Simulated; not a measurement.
# EuZn₂Ge₂: which moments are parallel?

EuZn₂Ge₂, tetragonal, space group I4/mmm (No. 139). Collinear spins, PBEsol+U. Red arrows stand for moments up, blue ones for moments down; the arrows' direction in space is only a way to draw them. Other atoms are drawn small. Thin lines mark a cell that repeats in the calculation.

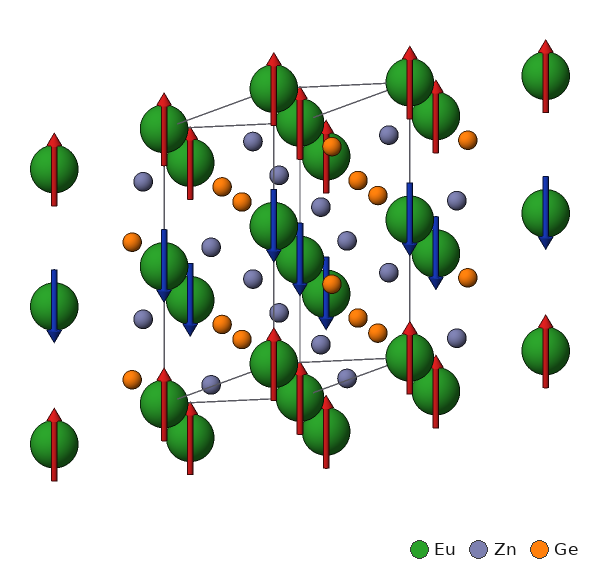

The Eu atoms carry 6.93 μB each, as the program attributes them to the atoms. Counted once each, as many moments point up as down, so the order is antiferromagnetic; the picture shows some atoms more than once. Seen from any one Eu atom, of the 4 Eu at 4.30 Å, 2 are parallel and 2 antiparallel; all four Eu at 6.08 Å are antiparallel; of the 8 Eu at 6.11 Å, 4 are parallel and 4 antiparallel. One run doesn't tell whether another order has a lower energy.

The run (SCF, PBEsol+U, spin-polarised, EuZn2Ge2, 10 atoms, k-mesh 14×7×14, cutoff 420 eV) took 4.7 min on 4 threads of Arm Neoverse V1, shared host.
